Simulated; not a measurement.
# F_i (6-fold void) in CsCaF3 (Pm-3m), charge +1, part 2 of 3

How does the lattice of CsCaF3 (Pm-3m) respond to F_i (6-fold void) at charge +1, and which states lie at the filling edge? The model is a cell of 60 host atoms with 1 F put in.

Plane-wave PAW DFT, PBEsol; relaxation and single points of a defect supercell at fixed charge in a uniform background.

So far. Step 2 (Relaxation, PBEsol): After 60 cycles the residual stands at 0.54, against 3.9 at cycle 31 and a least value of 0.091. The cap of 60 cycles in the input ended the loop.

### 3. Relaxing the atoms

Level of this step: plane-wave PAW DFT, PBEsol; relaxation of all atoms of a defect supercell at fixed charge in a uniform background.

Each atom starts 0.05 Å or so off its site in a random direction: a symmetric start keeps its symmetry, and would miss off-centre moves and Jahn–Teller distortions. Forces are taken at one point at (¼, ¼, ¼). The cell holds 1 electron fewer than the neutral one, with a uniform background that keeps it neutral on the whole.

Run again with a Fermi–Dirac width of 0.01 eV in place of fixed occupations.

qp1.relax_smeared/input.yaml reads:

```yaml
crystal:
  lattice:
    - [8.98746522, 4.49373261, 0.0]
    - [-4.49373261, 4.49373261, 0.0]
    - [0.0, 0.0, 4.49373261]
  atoms:
    - { symbol: Cs, position: [0.0, 0.0, 0.0] }
    - { symbol: Cs, position: [0.33333333, 0.66666667, 0.0] }
    - { symbol: Cs, position: [0.66666667, 0.33333333, 0.0] }
    - { symbol: Ca, position: [0.0, 0.5, 0.5] }
    - { symbol: Ca, position: [0.33333333, 0.16666667, 0.5] }
    - { symbol: Ca, position: [0.66666667, 0.83333333, 0.5] }
    - { symbol: F, position: [0.16666667, 0.33333333, 0.5] }
    - { symbol: F, position: [0.5, 0.0, 0.5] }
    - { symbol: F, position: [0.83333333, 0.66666667, 0.5] }
    - { symbol: F, position: [0.16666667, 0.83333333, 0.5] }
    - { symbol: F, position: [0.5, 0.5, 0.5] }
    - { symbol: F, position: [0.83333333, 0.16666667, 0.5] }
    - { symbol: F, position: [0.0, 0.5, 0.0] }
    - { symbol: F, position: [0.33333333, 0.16666667, 0.0] }
    - { symbol: F, position: [0.66666667, 0.83333333, 0.0] }
  supercell: [1, 2, 2]
  defects:
    - { interstitial: { symbol: F, position: [0.666667, 0.666667, 0.25] } }
total_charge: 1
basis:
  ecutwfc: 420
  xc_grid: 2
hamiltonian:
  xc: pbesol
kpoints:
  mp_grid: { grid: [1, 1, 1], shift: [0.25, 0.25, 0.25] }
scf:
  occupations: { method: fermi_dirac, width: 0.01 }
  max_iter: 60
output:
  forces: true
  charged_corrections: { epsilon: 2.41, static_epsilon: 9.75 }
relax:
  f_tol: 0.02
  max_steps: 80
  random_displacement: { amplitude: 0.05, seed: 2317 }
checkpoint:
  write: "../qp1.relax_smeared.run"
  compress: false
  write_wavefunctions: true
  write_every: 100000
```

On the command line:

```sh
dft run input.yaml --threads 4 --pin off --max-ram 7536MiB --backend cpu --events-out ev --progress --plain --runs-dir out
```

Numbers of over 12 decimals in the logs are rounded to 6 here.

The log of the run:

```text
[...]
Crystal: 61 atoms, lattice volume = 1088.937 Å³
Basis set: ecut = 420 eV, 21293 PW (Γ), exchange–correlation on 144×180×128 points (8 copies of the dense FFT grid, shifted against one another)
Bands: 304, of which v1, the nominal top of the filled ones, is band 243 counted from 1 (242 counted from 0)
Symmetry: 1 space group operations
k-points: 1
[...]
SCF iter   1: F=—  HF=-118279.707579 eV  |F-HF|=—  |Δ(HF+E_count)|=         —  Δρ=3.76e-2  dr2=1.82e1  ethr=1.77e-3  ⟨swp⟩=10.0  Hψ=1595  notcnv=0  defer=4
[...]
SCF iter  28: F=-118276.351059 eV  HF=-118276.351060 eV  |F-HF|=7.87e-7  |Δ(HF+E_count)|=   4.25e-7  Δρ=1.85e-5  dr2=2.55e-6  ethr=2.06e-9  ⟨swp⟩=3.0  Hψ=641  notcnv=0
SCF 1 converged in 28 iterations: F = -118276.351059 eV  dr2 = 2.55e-6
[...]
relax step   1: F+E_penalty+E_count = -118276.35105893 eV  Δ(F+E_penalty+E_count) = +0.000e0 eV  max|allowed force component| = 2.472e0 eV/Å  Δτ_max = 0.0000 Å  (28 SCF iters, dr2 threshold 1.00e-5 eV, accepted)
[... the SCF cycles and remarks between the steps are left out from here to the last step ...]
relax step   2: F+E_penalty+E_count = -118277.31848001 eV  Δ(F+E_penalty+E_count) = -9.674e-1 eV  max|allowed force component| = 1.063e0 eV/Å  Δτ_max = 0.1949 Å  (23 SCF iters, dr2 threshold 1.00e-4 eV, accepted)
relax step   3: F+E_penalty+E_count = -118277.64867635 eV  Δ(F+E_penalty+E_count) = -3.302e-1 eV  max|allowed force component| = 1.096e-1 eV/Å  Δτ_max = 0.1616 Å  (21 SCF iters, dr2 threshold 7.06e-5 eV, accepted)
relax step   4: F+E_penalty+E_count = -118277.70521418 eV  Δ(F+E_penalty+E_count) = -5.654e-2 eV  max|allowed force component| = 2.240e-1 eV/Å  Δτ_max = 0.2000 Å  (25 SCF iters, dr2 threshold 7.51e-7 eV, accepted)
relax step   5: F+E_penalty+E_count = -118277.79313696 eV  Δ(F+E_penalty+E_count) = -8.792e-2 eV  max|allowed force component| = 4.453e-1 eV/Å  Δτ_max = 0.2000 Å  (46 SCF iters, dr2 threshold 3.14e-6 eV, accepted)
relax step   6: F+E_penalty+E_count = -118277.89713688 eV  Δ(F+E_penalty+E_count) = -1.040e-1 eV  max|allowed force component| = 5.407e-1 eV/Å  Δτ_max = 0.1849 Å  (21 SCF iters, dr2 threshold 1.00e-4 eV, accepted)
relax step   7: F+E_penalty+E_count = -118277.99693249 eV  Δ(F+E_penalty+E_count) = -9.980e-2 eV  max|allowed force component| = 3.558e-1 eV/Å  Δτ_max = 0.1933 Å  (25 SCF iters, dr2 threshold 1.00e-4 eV, accepted)
relax step   8: F+E_penalty+E_count = -118278.12901403 eV  Δ(F+E_penalty+E_count) = -1.321e-1 eV  max|allowed force component| = 2.194e-1 eV/Å  Δτ_max = 0.2000 Å  (18 SCF iters, dr2 threshold 5.48e-5 eV, accepted)
relax step   9: F+E_penalty+E_count = -118278.24108008 eV  Δ(F+E_penalty+E_count) = -1.121e-1 eV  max|allowed force component| = 2.600e-1 eV/Å  Δτ_max = 0.1943 Å  (22 SCF iters, dr2 threshold 1.83e-5 eV, accepted)
relax step  10: F+E_penalty+E_count = -118278.33753866 eV  Δ(F+E_penalty+E_count) = -9.646e-2 eV  max|allowed force component| = 1.482e-1 eV/Å  Δτ_max = 0.1946 Å  (10 SCF iters, dr2 threshold 2.57e-5 eV, accepted)
relax step  11: F+E_penalty+E_count = -118278.18963836 eV  Δ(F+E_penalty+E_count) = +1.479e-1 eV  max|allowed force component| = 1.062e0 eV/Å  Δτ_max = 0.1972 Å  (9 SCF iters, dr2 threshold 7.14e-6 eV, rejected (line search))
relax step  12: F+E_penalty+E_count = -118278.35781817 eV  Δ(F+E_penalty+E_count) = -2.028e-2 eV  max|allowed force component| = 2.045e-1 eV/Å  Δτ_max = 0.0696 Å  (15 SCF iters, accepted)
relax step  13: F+E_penalty+E_count = -118278.36421936 eV  Δ(F+E_penalty+E_count) = -6.401e-3 eV  max|allowed force component| = 9.706e-2 eV/Å  Δτ_max = 0.0661 Å  (7 SCF iters, dr2 threshold 1.36e-5 eV, accepted)
relax step  14: F+E_penalty+E_count = -118278.36837411 eV  Δ(F+E_penalty+E_count) = -4.155e-3 eV  max|allowed force component| = 3.229e-2 eV/Å  Δτ_max = 0.0483 Å  (8 SCF iters, dr2 threshold 2.12e-6 eV, accepted)
SCF iter   1: F=—  HF=-118278.388268 eV  |F-HF|=—  |Δ(HF+E_count)|=         —  Δρ=5.55e-3  dr2=1.93e-1  ethr=9.83e-5  ⟨swp⟩=6.0  Hψ=755  notcnv=0  defer=55
[...]
SCF iter  10: F=-118278.369444 eV  HF=-118278.369444 eV  |F-HF|=5.30e-9  |Δ(HF+E_count)|=   2.36e-8  Δρ=1.21e-6  dr2=1.13e-8  ethr=2.06e-11  ⟨swp⟩=3.0  Hψ=782  notcnv=0
SCF 15 converged in 10 iterations: F = -118278.369444 eV  dr2 = 1.13e-8
relax step  15: F+E_penalty+E_count = -118278.36944409 eV  Δ(F+E_penalty+E_count) = -1.070e-3 eV  max|allowed force component| = 1.979e-2 eV/Å  Δτ_max = 0.0328 Å  (10 SCF iters, accepted)
NSCF: frozen V_eff on 1 k-points
the band table was solved once a step of the walk had ended and its energy, with any forces and stress, was formed, with the checks that follow a solve (1221 applications of the Hamiltonian). They found nothing against the state; [...]
SCF converged after 10 iterations
Free energy (F): -118278.369444 eV
[...]
Internal energy: -118278.369444 eV  (E = F + TS)
E sigma→0 (E₀):  -118278.369444 eV
Fermi energy:    3.056819 eV
[...]
--- Forces (eV/Å), atoms counted from 1 ---
  atom   1  Cs    -0.00385713    -0.00260513     0.00031386
  atom   2  Cs     0.00195396    -0.00345824     0.00058913
  [... 3 atoms left out ...]
  atom   6  Ca     0.00872970     0.01347858     0.00047911
  [... 26 atoms left out ...]
  atom  33  Cs     0.00325942     0.00005370    -0.00096759
  atom  34  Ca    -0.01120972    -0.01545018     0.00005961
  [... 1 atom left out ...]
  atom  36  Ca     0.01979256     0.01482313    -0.00006172
  [... 1 atom left out ...]
  atom  38  F     -0.00674564    -0.00023660    -0.00004992
  atom  39  F     -0.01545299    -0.00170082     0.00014026
  [... 1 atom left out ...]
  atom  41  F     -0.00336126    -0.00038223     0.00007023
  atom  42  F      0.00090517    -0.01071696    -0.00173230
  [... 5 atoms left out ...]
  atom  48  Cs     0.00362246     0.00087390     0.00057814
  [... 12 atoms left out ...]
  atom  61  F      0.01817914     0.00569486     0.00163014
  max |Σ_I F_I| component: 5.33e-5 eV/Å
--- Charged-cell corrections in eV (Makov–Payne, q = +1.000 e, ε = 9.750) ---
  F (periodic)     = -118278.369444  (uncorrected; the corrections below are reported, never added to it)
  E_corr1          = +0.199289  (monopole, q²α_M/2εL)
  F Makov-Payne    = -118278.170155  (F + E_corr1; no measured alignment; for a localised charge, not one spread in a band: unchecked)
  no potential alignment in this run, which stands beside a crystal: run the host's input off dft write-host-input, and read the two finished runs by dft place-levels (neither reads a slab, a wire or a sheet, whose cell leaves a vacuum)
--- Band table (eV) ---
[...]
--- Relaxed structure (15 steps of the walk, 14 accepted, 0 SCFs on fresh bases) ---
  F+E_penalty+E_count = -118278.36944409 eV   max|allowed force component| = 1.979e-2 eV/Å
  atoms:
    - { symbol: Cs, position: [0.002568, 0.003959, -0.008032] }
    - { symbol: Cs, position: [0.328378, 0.330985, -0.001925] }
    [... 3 atoms left out ...]
    - { symbol: Ca, position: [0.657899, 0.409174, 0.250417] }
    [... 26 atoms left out ...]
    - { symbol: Cs, position: [0.650573, 0.659722, -0.021843] }
    - { symbol: Ca, position: [0.035965, 0.754972, 0.250442] }
    [... 1 atom left out ...]
    - { symbol: Ca, position: [0.646528, 0.918868, 0.250382] }
    [... 1 atom left out ...]
    - { symbol: F, position: [0.503961, 0.499388, 0.250426] }
    - { symbol: F, position: [0.843311, 0.861902, 0.250093] }
    [... 1 atom left out ...]
    - { symbol: F, position: [0.498873, 0.747958, 0.250416] }
    - { symbol: F, position: [0.826683, 0.586771, 0.251143] }
    [... 5 atoms left out ...]
    - { symbol: Cs, position: [0.650507, 0.659658, 0.522713] }
    [... 12 atoms left out ...]
    - { symbol: F, position: [0.805412, 0.722066, 0.250465] }
```

It took 5.6 min on 4 threads of Arm Neoverse V2, shared host; peak memory 2.1 GiB; 21 min of CPU time.

Step by step:

```
step  energy less that of the first step (eV)  largest force component (eV/Å)
   1                                   0.0000                          2.4725
   2                                  -0.9674                          1.0626
   3                                  -1.2976                          0.1096
   4                                  -1.3542                          0.2240
   5                                  -1.4421                          0.4453
   6                                  -1.5461                          0.5407
   7                                  -1.6459                          0.3558
   8                                  -1.7780                          0.2194
   9                                  -1.8900                          0.2600
  10                                  -1.9865                          0.1482
  11                                  -1.8386                          1.0617
  12                                  -2.0068                          0.2045
  13                                  -2.0132                          0.0971
  14                                  -2.0173                          0.0323
  15                                  -2.0184                          0.0198
```

Relaxation step 11 was tried and not accepted.

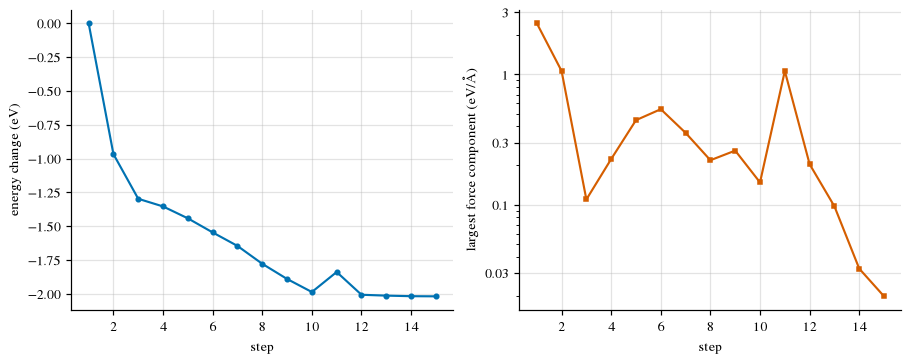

Energy and largest force along the relaxation.

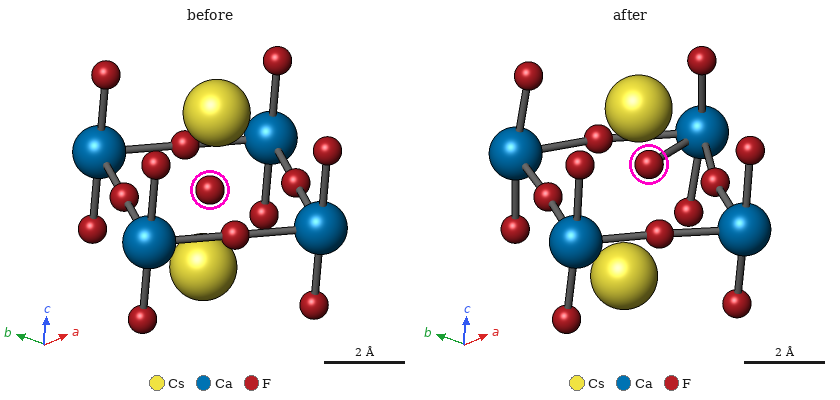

Before and after: the atoms that start within 5 Å of the centre. F61, which moves most, is ringed if it is among them.

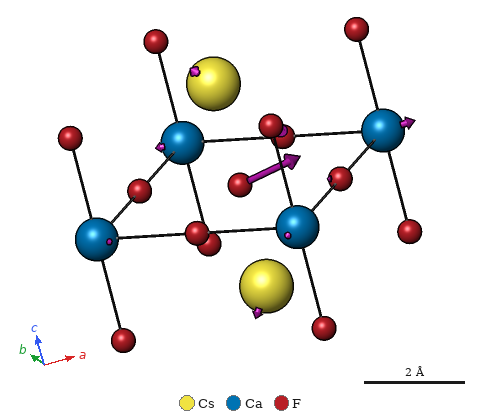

Displacements in the relaxation from the typed sites near the centre, scaled, the mean shift taken out; the longest in the cell stands for 1.34 Å.

The atoms that moved most (Å, from the sites as typed, ahead of the random displacement, the mean shift of all atoms taken out):

```
atom      dx      dy      dz  length
 F61   0.746   1.118   0.001   1.344
 F39  -0.171   0.298  -0.003   0.344
Ca34   0.275   0.203   0.000   0.342
Cs48  -0.086  -0.139   0.200   0.258
Cs33  -0.086  -0.138  -0.200   0.258
Ca36  -0.204  -0.074   0.000   0.217
 F37   0.120  -0.081   0.000   0.145
 F12   0.087  -0.089  -0.003   0.124
```

The largest force component ends at 0.0198 eV/Å, within the tolerance of 0.02 eV/Å. The energy fell by 2.02 eV, counted from the randomly displaced start.

Neighbours of F61 at the end:

```
atom  distance (Å)
 F39         1.696
 F42         1.799
Ca34         2.220
Cs48         2.874
Cs33         2.874
 F43         2.938
 F58         2.938
 F41         3.200
```

Among the atoms that came to bonding distance: F39–F61 1.70 Å (from 2.25); F42–F61 1.80 Å (from 2.25).

### 4. Single point on the relaxed structure

Defect states can disperse in a cell of this size, so the energy is taken again at a 2×2×2 shifted mesh, on the relaxed structure. This run also reports how far each state near the gap is spread.

The sampling is now a 2×2×2 shifted mesh.

qp1.point/input.yaml reads:

```yaml
crystal:
  checkpoint: "../qp1.relax_smeared.run"
  host: checkpoint
total_charge: 1
basis:
  ecutwfc: 420
  xc_grid: 2
hamiltonian:
  xc: pbesol
kpoints:
  mp_grid: { grid: [2, 2, 2], shift: [0.5, 0.5, 0.5] }
scf:
  occupations: { method: fermi_dirac, width: 0.01 }
  max_iter: 60
output:
  forces: true
  eigenvalues: true
  charged_corrections:
    epsilon: 2.41
    static_epsilon: 9.75
    defect_position: [0.666667, 0.666667, 0.25]
  eigenstates: { localisation: true }
  populations: true
  band_densities: [{ bands: [v1, v1] }, { bands: [c1, c1] }]
  write_density: true
  write_potential: true
  volumetric_format: npy
checkpoint:
  read: "../qp1.relax_smeared.run"
  write: "../qp1.point.run"
  compress: false
  write_wavefunctions: false
  write_every: 100000
```

The log of the run:

```text
[...]
crystal.checkpoint: the structure is that of <dir>, a `relax` run, at its step 15: its result, under pbesol at a charge of 1 e; 61 atoms read, 0 with a starting moment; crystal.structure_sha256 for this input is
[...]
Crystal: 61 atoms, lattice volume = 1088.937 Å³
Basis set: ecut = 420 eV, 21293 PW (Γ), exchange–correlation on 144×180×128 points (8 copies of the dense FFT grid, shifted against one another)
Bands: 304, of which v1, the nominal top of the filled ones, is band 243 counted from 1 (242 counted from 0)
Symmetry: 1 space group operations
[...]
k-points: 4 of 8 (time reversal used)
[...]
Stability of the state it starts from, as read at its close in the unpolarized treatment: not read negative (Ritz values of 1 − χ₀K, real part plus size of imaginary part, from 1.0 to 1.1, by its mixing steps under no symmetry)
[...]
iter 1 solved again at ethr=9.02e-8 eV; its pass at ethr=3.10e-3 eV (dr2=4.38e-4 eV) is discarded
[...]
SCF iter   6: F=-118278.361567 eV  HF=-118278.361567 eV  |F-HF|=7.95e-9  |Δ(HF+E_count)|=   3.39e-8  Δρ=1.86e-6  dr2=2.93e-8  ethr=2.06e-11  ⟨swp⟩=7.0  Hψ=6750  notcnv=0
SCF 1 converged in 6 iterations: F = -118278.361567 eV  dr2 = 2.93e-8
[...]
SCF converged after 6 iterations
Free energy (F): -118278.361567 eV
[...]
Internal energy: -118278.361567 eV  (E = F + TS)
E sigma→0 (E₀):  -118278.361567 eV
Fermi energy:    3.058054 eV
[...]
--- Forces (eV/Å), atoms counted from 1 ---
  atom   1  Cs    -0.00275682    -0.00218657     0.00051561
  atom   2  Cs     0.00164576    -0.00388589     0.00093468
  [... 3 atoms left out ...]
  atom   6  Ca     0.01005531     0.01286354     0.00101507
  [... 26 atoms left out ...]
  atom  33  Cs     0.00306898     0.00017081    -0.00122779
  [... 1 atom left out ...]
  atom  35  Ca     0.00592460    -0.00541919     0.00015665
  atom  36  Ca     0.01626058     0.01486456    -0.00063477
  [... 1 atom left out ...]
  atom  38  F     -0.00729677     0.00019377    -0.00022932
  atom  39  F     -0.01263644    -0.00219344    -0.00025141
  [... 1 atom left out ...]
  atom  41  F     -0.00179575    -0.00001065     0.00007596
  atom  42  F     -0.00118039    -0.00858416    -0.00441525
  [... 5 atoms left out ...]
  atom  48  Cs     0.00358640     0.00077852     0.00039479
  [... 12 atoms left out ...]
  atom  61  F      0.01696616     0.00359596     0.00334298
  max |Σ_I F_I| component: 1.26e-5 eV/Å
--- Charged-cell corrections in eV (Makov–Payne, q = +1.000 e, ε = 2.410 of the electrons, 9.750 with the ions) ---
[...]
E_corr1          = +0.806253  (monopole, q²α_M/2εL)
  F Makov-Payne    = n/a  (the rows are of the electrons' constant alone; dft place-levels tells what screens the charge)
[...]
--- Band table (eV) ---
[...]
[... further k-points left out ...]
--- Löwdin populations: 61 sites ---
  site symbol       q [e]
     0     Cs      8.1080
     1     Cs      8.1060
  [... 3 atoms left out ...]
     5     Ca      8.2524
  [... 26 atoms left out ...]
    32     Cs      8.1104
  [... 1 atom left out ...]
    34     Ca      8.2557
    35     Ca      8.2528
  [... 1 atom left out ...]
    37      F      7.7651
    38      F      7.3016
  [... 1 atom left out ...]
    40      F      7.7647
    41      F      7.4050
  [... 5 atoms left out ...]
    47     Cs      8.1104
  [... 12 atoms left out ...]
    60      F      7.1329
  spilling = 0.007970 (of n_electrons = 486.000000)
--- Band densities, each state counted as filled ---
  window                                       electrons  max residual (eV)  cut levels
  bands: [v1, v1]                               2.000000             2.4e-9           0
  bands: [c1, c1]                               2.000000             1.9e-5           0
```

The job ended after 86 s (4 threads; peak memory 5.4 GiB; 5.6 min of CPU time).

Under PBEsol at a 2×2×2 shifted mesh the largest force component on this structure is 0.02 eV/Å.

(Part 2 of 3 ends here.)

[Logs are printed without paths, hosts, clocks, repeated set-up lines and the standing remarks that a program may print on its own settings, such as how far it seeks lower states.]

[Hosts, paths, dates, database ids (printed as entryN), source tags and the programs' standing remarks are cut or masked in the printed files.]

[A defect's name tells the site on which it was built; relaxed atoms can leave that site.]

[For some hosts the program warned that the k-mesh of the response run may be too coarse for force constants and the static dielectric constant; such warnings are not shown here.]
